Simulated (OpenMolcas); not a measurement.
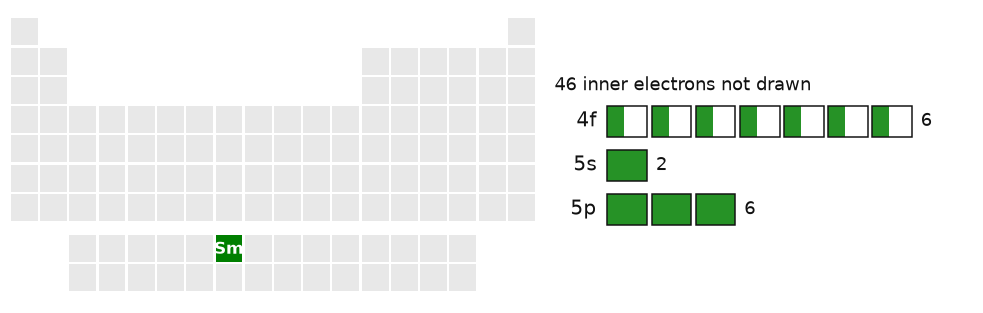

Left, the place of samarium in the periodic table; right, the outer shells of the leading configuration of the lowest level: a box for each of the 2l + 1 orbitals, shaded by the share of the shell that is filled, with the electron count at the right.

Multiconfigurational calculation for Sm²⁺ (part 1 of 2)

System: Sm²⁺, among 6 point charges of −0.5 e at 2.41 Å, trigonal antiprism (D3d), axial distortion 1.18, whose field is part of the energies.
Method: state-averaged CASSCF, active space 6 electrons in the shell 4f, basis ANO-RCC-VDZP, DKH2 scalar Hamiltonian, spin-orbit coupling by RASSI with atomic mean-field integrals (OpenMolcas).

## Input
```
&GATEWAY
Coord
1

Sm 0.0 0.0 0.0
Basis=ANO-RCC-VDZP
Group=XYZ
NoMove
AngMom=0.0 0.0 0.0
AMFI
XField
3 Angstrom 0
0.000000 2.176822 1.034189 -0.500000
1.885183 -1.088411 1.034189 -0.500000
1.885183 1.088411 -1.034189 -0.500000
&SEWARD
&RASSCF
FileOrb=start.orb
Symmetry=1
Spin=7
nActEl=6 0 0
Inactive=15 12
Ras2=0 7
CIRoot=7 7 1
SDav=7
CIMx=300
Iter=120 100
PrWF=0.3
OrbListing=Nothing
MaxOrb=0
>>> COPY $Project.JobIph JOB001
&RASSCF
FileOrb=start.orb
Symmetry=1
Spin=5
nActEl=6 0 0
Inactive=15 12
Ras2=0 7
CIRoot=140 140 1
SDav=140
CIMx=300
Iter=120 100
PrWF=0.3
OrbListing=Nothing
MaxOrb=0
CIOnly
>>> COPY $Project.JobIph JOB002
&RASSCF
FileOrb=start.orb
Symmetry=1
Spin=3
nActEl=6 0 0
Inactive=15 12
Ras2=0 7
CIRoot=162 162 1
SDav=588
CIMx=300
Iter=120 100
PrWF=0.3
OrbListing=Nothing
MaxOrb=0
CIOnly
>>> COPY $Project.JobIph JOB003
&RASSCF
FileOrb=start.orb
Symmetry=1
Spin=1
nActEl=6 0 0
Inactive=15 12
Ras2=0 7
CIRoot=162 162 1
SDav=490
CIMx=300
Iter=120 100
PrWF=0.3
OrbListing=Nothing
MaxOrb=0
CIOnly
>>> COPY $Project.JobIph JOB004
&RASSI
NrOfJobIphs=3 7 86 77
1 2 3 4 5 6 7
1 2 3 4 5 6 7 8 9 10 11 12 13 14 15 16 17 18 19 20 21 22 23 24 25 26 27
28 29 30 31 32 33 34 35 36 37 38 39 40 41 42 43 44 45 46 47 48 49 50 51
52 53 54 55 56 57 58 59 60 61 62 63 64 65 66 67 68 69 70 71 72 73 74 75
76 77 78 79 80 81 82 83 84 85 86
1 2 3 4 5 6 7 8 9 10 11 12 13 14 15 16 17 18 19 20 21 22 23 24 25 26 27
28 29 30 31 32 33 34 35 36 37 38 39 40 41 42 43 44 45 46 47 48 49 50 51
52 53 54 55 56 57 58 59 60 61 62 63 64 65 66 67 68 69 70 71 72 73 74 75
76 77
IphNames
JOB001
JOB002
JOB003
EJob
SpinOrbit
DIPRint=1.0
SOCoupling=1000.0
Subsets=2
Property=9
'ANGMOM' 1 'ANGMOM' 2 'ANGMOM' 3 'MLTPL  1' 1 'MLTPL  1' 2 'MLTPL  1' 3
'AMFI' 1 'AMFI' 2 'AMFI' 3
SOProperty=3
'ANGMOM' 1 'ANGMOM' 2 'ANGMOM' 3
```

The file start.orb holds starting orbitals from an earlier step. A driver script formed the levels outside the program, from RASSI's spin-orbit matrix and the active-space energies, averaged over the components of each term or state.

Command:
```bash
OMP_NUM_THREADS=1 MOLCAS_MEM=2252 MOLCAS_PROJECT=a pymolcas a.inp > a.log  # once for each step of the input, in one work folder
```

## Log (extracts)
```
--- SEWARD ---
Basis set label: SM.ANO-RCC...7S6P4D2F1G.

      Electronic valence basis set:
      ------------------
      Associated Effective Charge  62.000000 au
      Associated Actual Charge     62.000000 au
      Nuclear Model: Point charge

      Shell  nPrim  nBasis  Cartesian Spherical Contaminant
         s      25       7        X
         p      22       6        X
         d      15       4                 X
         f      11       2                 X
         g       4       1                 X
                  Relativistic Douglas-Kroll-Hess integrals:
                    - DKH order of Hamiltonian: 2
                    - DKH order of Properties : 0
                  Atomic mean-field integrals
--- RASSCF ---
Wave function specifications:
      -----------------------------

      Number of closed shell electrons          54
      Number of electrons in active shells       6
      Max number of holes in RAS1 space          0
      Max nr of electrons in RAS3 space          0
      Number of inactive orbitals               27
      Number of active orbitals                  7
      Number of secondary orbitals              34
      Spin quantum number                      3.0
      State symmetry                             1
Orbital specifications:
      -----------------------

      Symmetry species                           1   2
                                                ag  au
      Frozen orbitals                            0   0
      Inactive orbitals                         15  12
      Active orbitals                            0   7
      RAS1 orbitals                              0   0
      RAS2 orbitals                              0   7
      RAS3 orbitals                              0   0
      Secondary orbitals                        21  13
      Deleted orbitals                           0   0
      Number of basis functions                 36  32
      Number of CSFs                             7
      Number of root(s) required                 7
      Iter CI   SX   CI       RASSCF       Energy    max ROT     max BLB   max BLB  Level Ln srch  Step   QN
          iter iter root      energy       change     param      element    value   shift minimum  type update
 Nr of preliminary CI iterations:   1
      Total energies have been shifted. Add               -10000.00 au
        1   1    9    0  -419.19014870    0.00E+00  -2.57E-02   12  25 2  6.27E-02*  0.55   0.00    SX    NO
        2   1    8    0  -419.19497311   -4.82E-03* -1.58E-02    9  25 2  3.84E-02*  0.45   0.00    SX    NO
        3   1    8    0  -419.19649351   -1.52E-03* -1.12E-02   14  27 1  2.49E-02*  0.52   0.00    SX    NO
        4   1    8    0  -419.19724378   -7.50E-04* -7.43E-03   12  25 1 -1.74E-02*  0.47   0.00    SX    NO
        5   1    8    0  -419.19755804   -3.14E-04* -2.99E-03   14  27 1  1.18E-02*  0.50   0.59    LS   YES
        6   1    7    0  -419.19784986   -2.92E-04*  3.09E-04   10  20 2  1.01E-03*  0.49   1.02    QN   YES
        7   1    6    0  -419.19785150   -1.64E-06*  1.83E-04   10  20 2  4.65E-04*  0.49   1.59    LS   YES
        8   1    6    0  -419.19785177   -2.63E-07* -4.37E-05   10  20 2  1.43E-04*  0.49   1.00    QN   YES
        9   1    4    0  -419.19785181   -4.04E-08* -5.63E-06   10  20 2  1.55E-05   0.49   1.08    QN   YES
       10   1    4    0  -419.19785181   -6.98E-10  -2.63E-06   12  22 2 -7.06E-06   0.49   1.22    QN   YES
      Convergence after 10 iterations
       11   1    4    0  -419.19785181   -4.91E-11  -2.63E-06   12  22 2 -2.08E-06   0.49   1.22    QN   YES
      Natural orbitals and occupation numbers for root  1
      sym 2:   0.000000   1.000000   1.000000   1.000000   1.000000   1.000000   1.000000
      Natural orbitals and occupation numbers for root  2
      sym 2:   1.000000   1.000000   1.000000   1.000000   1.000000   1.000000   0.000000
      Natural orbitals and occupation numbers for root  3
      sym 2:   1.000000  -0.000000   1.000000   1.000000   1.000000   1.000000   1.000000
::    RASSCF root number  1 Total energy: -10419.19975537
::    RASSCF root number  2 Total energy: -10419.19943345
::    RASSCF root number  3 Total energy: -10419.19803957
::    RASSCF root number  4 Total energy: -10419.19803957
::    RASSCF root number  5 Total energy: -10419.19670839
::    RASSCF root number  6 Total energy: -10419.19670839
::    RASSCF root number  7 Total energy: -10419.19627791
--- RASSCF ---
Wave function specifications:
      -----------------------------

      Number of closed shell electrons          54
      Number of electrons in active shells       6
      Max number of holes in RAS1 space          0
      Max nr of electrons in RAS3 space          0
      Number of inactive orbitals               27
      Number of active orbitals                  7
      Number of secondary orbitals              34
      Spin quantum number                      2.0
      State symmetry                             1
Orbital specifications:
      -----------------------

      Symmetry species                           1   2
                                                ag  au
      Frozen orbitals                            0   0
      Inactive orbitals                         15  12
      Active orbitals                            0   7
      RAS1 orbitals                              0   0
      RAS2 orbitals                              0   7
      RAS3 orbitals                              0   0
      Secondary orbitals                        21  13
      Deleted orbitals                           0   0
      Number of basis functions                 36  32
      Number of CSFs                           140
      Number of root(s) required               140
      Iter CI   SX   CI       RASSCF       Energy    max ROT     max BLB   max BLB  Level Ln srch  Step   QN
          iter iter root      energy       change     param      element    value   shift minimum  type update
 Nr of preliminary CI iterations:   1
        1   1    0    0-10418.99762601    0.00E+00   0.00E+00   16  29 2 -1.78E-02*  0.00   0.00    SX    NO
      Natural orbitals and occupation numbers for root  1
      sym 2:   0.765412   0.821814   0.886461   0.925502   0.916517   0.902661   0.781632
      Natural orbitals and occupation numbers for root  2
      sym 2:   0.763914   0.783564   0.910687   0.924012   0.909002   0.820162   0.888659
      Natural orbitals and occupation numbers for root  3
      sym 2:   0.923197   0.913807   0.823226   0.760622   0.793753   0.908761   0.876634
::    RASSCF root number  1 Total energy: -10419.09949467
::    RASSCF root number  2 Total energy: -10419.09949467
::    RASSCF root number  3 Total energy: -10419.09901462
::    RASSCF root number  4 Total energy: -10419.09901462
::    RASSCF root number  5 Total energy: -10419.09896791
::    RASSCF root number  6 Total energy: -10419.08534263
::    RASSCF root number  7 Total energy: -10419.08532056
::    RASSCF root number  8 Total energy: -10419.08532056
::    RASSCF root number  9 Total energy: -10419.08525088
::    RASSCF root number 10 Total energy: -10419.08525088
::    RASSCF root number 11 Total energy: -10419.08518633
::    RASSCF root number 12 Total energy: -10419.08480839
::    RASSCF root number 13 Total energy: -10419.08475220
::    RASSCF root number 14 Total energy: -10419.08475220
::    RASSCF root number 15 Total energy: -10419.08467083
::    RASSCF root number 16 Total energy: -10419.08467083
::    RASSCF root number 17 Total energy: -10419.08421281
::    RASSCF root number 18 Total energy: -10419.08419677
::    RASSCF root number 19 Total energy: -10419.08419677
::    RASSCF root number 20 Total energy: -10419.08416206
::    RASSCF root number 21 Total energy: -10419.08412161
::    RASSCF root number 22 Total energy: -10419.08412161
::    RASSCF root number 23 Total energy: -10419.08041935
::    RASSCF root number 24 Total energy: -10419.08041935
::    RASSCF root number 25 Total energy: -10419.07991960
::    RASSCF root number 26 Total energy: -10419.07989500
::    RASSCF root number 27 Total energy: -10419.07946089
::    RASSCF root number 28 Total energy: -10419.07946089
::    RASSCF root number 29 Total energy: -10419.07901700
::    RASSCF root number 30 Total energy: -10419.07901700
--- RASSCF ---
Wave function specifications:
      -----------------------------

      Number of closed shell electrons          54
      Number of electrons in active shells       6
      Max number of holes in RAS1 space          0
      Max nr of electrons in RAS3 space          0
      Number of inactive orbitals               27
      Number of active orbitals                  7
      Number of secondary orbitals              34
      Spin quantum number                      1.0
      State symmetry                             1
Orbital specifications:
      -----------------------

      Symmetry species                           1   2
                                                ag  au
      Frozen orbitals                            0   0
      Inactive orbitals                         15  12
      Active orbitals                            0   7
      RAS1 orbitals                              0   0
      RAS2 orbitals                              0   7
      RAS3 orbitals                              0   0
      Secondary orbitals                        21  13
      Deleted orbitals                           0   0
      Number of basis functions                 36  32
      Number of CSFs                           588
      Number of root(s) required               162
      Iter CI   SX   CI       RASSCF       Energy    max ROT     max BLB   max BLB  Level Ln srch  Step   QN
          iter iter root      energy       change     param      element    value   shift minimum  type update
 Nr of preliminary CI iterations:   1
        1   1    0    0-10418.99136037    0.00E+00   0.00E+00   16  29 2 -1.95E-02*  0.00   0.00    SX    NO
      Natural orbitals and occupation numbers for root  1
      sym 2:   0.831378   0.848274   0.874039   0.858734   0.874039   0.848274   0.865263
      Natural orbitals and occupation numbers for root  2
      sym 2:   0.822962   0.850692   0.872199   0.864979   0.879072   0.852076   0.858020
      Natural orbitals and occupation numbers for root  3
      sym 2:   0.822941   0.850601   0.872321   0.864705   0.879067   0.852279   0.858086
::    RASSCF root number  1 Total energy: -10419.01578106
::    RASSCF root number  2 Total energy: -10419.01574779
::    RASSCF root number  3 Total energy: -10419.01574779
::    RASSCF root number  4 Total energy: -10419.01130540
::    RASSCF root number  5 Total energy: -10419.01128404
::    RASSCF root number  6 Total energy: -10419.01128404
::    RASSCF root number  7 Total energy: -10419.01122810
::    RASSCF root number  8 Total energy: -10419.01122810
::    RASSCF root number  9 Total energy: -10419.01118329
::    RASSCF root number 10 Total energy: -10419.01101020
::    RASSCF root number 11 Total energy: -10419.01094142
::    RASSCF root number 12 Total energy: -10419.01094142
::    RASSCF root number 13 Total energy: -10419.01080880
::    RASSCF root number 14 Total energy: -10419.01080880
::    RASSCF root number 15 Total energy: -10419.01064788
::    RASSCF root number 16 Total energy: -10419.01064776
::    RASSCF root number 17 Total energy: -10419.01046057
::    RASSCF root number 18 Total energy: -10419.01046057
::    RASSCF root number 19 Total energy: -10419.01024732
::    RASSCF root number 20 Total energy: -10419.01024732
::    RASSCF root number 21 Total energy: -10419.00999679
::    RASSCF root number 22 Total energy: -10419.00999640
::    RASSCF root number 23 Total energy: -10419.00964889
::    RASSCF root number 24 Total energy: -10419.00964889
::    RASSCF root number 25 Total energy: -10419.00908489
::    RASSCF root number 26 Total energy: -10419.00908489
::    RASSCF root number 27 Total energy: -10419.00703887
::    RASSCF root number 28 Total energy: -10419.00701102
::    RASSCF root number 29 Total energy: -10419.00701102
::    RASSCF root number 30 Total energy: -10419.00693462
--- RASSCF ---
Wave function specifications:
      -----------------------------

      Number of closed shell electrons          54
      Number of electrons in active shells       6
      Max number of holes in RAS1 space          0
      Max nr of electrons in RAS3 space          0
      Number of inactive orbitals               27
      Number of active orbitals                  7
      Number of secondary orbitals              34
      Spin quantum number                      0.0
      State symmetry                             1
Orbital specifications:
      -----------------------

      Symmetry species                           1   2
                                                ag  au
      Frozen orbitals                            0   0
      Inactive orbitals                         15  12
      Active orbitals                            0   7
      RAS1 orbitals                              0   0
      RAS2 orbitals                              0   7
      RAS3 orbitals                              0   0
      Secondary orbitals                        21  13
      Deleted orbitals                           0   0
      Number of basis functions                 36  32
      Number of CSFs                           490
      Number of root(s) required               162
      Iter CI   SX   CI       RASSCF       Energy    max ROT     max BLB   max BLB  Level Ln srch  Step   QN
          iter iter root      energy       change     param      element    value   shift minimum  type update
 Nr of preliminary CI iterations:   1
        1   1    0    0-10418.94419693    0.00E+00   0.00E+00   16  29 2 -2.37E-02*  0.00   0.00    SX    NO
      Natural orbitals and occupation numbers for root  1
      sym 2:   0.830978   0.851217   0.871144   0.857684   0.871144   0.851217   0.866618
      Natural orbitals and occupation numbers for root  2
      sym 2:   0.403326   1.036290   0.788021   1.081118   0.788017   1.036291   0.866938
      Natural orbitals and occupation numbers for root  3
      sym 2:   1.093653   1.013130   0.296735   0.995102   0.679211   1.003571   0.918597
::    RASSCF root number  1 Total energy: -10418.97800236
::    RASSCF root number  2 Total energy: -10418.97479641
::    RASSCF root number  3 Total energy: -10418.97478939
::    RASSCF root number  4 Total energy: -10418.97478939
::    RASSCF root number  5 Total energy: -10418.97477369
::    RASSCF root number  6 Total energy: -10418.97477369
::    RASSCF root number  7 Total energy: -10418.97476472
::    RASSCF root number  8 Total energy: -10418.97438696
::    RASSCF root number  9 Total energy: -10418.97434900
::    RASSCF root number 10 Total energy: -10418.97434900
::    RASSCF root number 11 Total energy: -10418.97424871
::    RASSCF root number 12 Total energy: -10418.97424871
::    RASSCF root number 13 Total energy: -10418.97412562
::    RASSCF root number 14 Total energy: -10418.97407349
::    RASSCF root number 15 Total energy: -10418.97390597
::    RASSCF root number 16 Total energy: -10418.97390597
::    RASSCF root number 17 Total energy: -10418.97366113
::    RASSCF root number 18 Total energy: -10418.97366113
::    RASSCF root number 19 Total energy: -10418.97335529
::    RASSCF root number 20 Total energy: -10418.97335514
::    RASSCF root number 21 Total energy: -10418.97299954
::    RASSCF root number 22 Total energy: -10418.97299954
::    RASSCF root number 23 Total energy: -10418.97263310
::    RASSCF root number 24 Total energy: -10418.97263310
::    RASSCF root number 25 Total energy: -10418.97235889
::    RASSCF root number 26 Total energy: -10418.97235889
::    RASSCF root number 27 Total energy: -10418.96909505
::    RASSCF root number 28 Total energy: -10418.96906107
::    RASSCF root number 29 Total energy: -10418.96906107
::    RASSCF root number 30 Total energy: -10418.96896880
```

(Continued in part 2.) Outcome of the run: converged.

The OpenMolcas run behind this took 1.7 min (wall time) on one thread (processor not recorded).
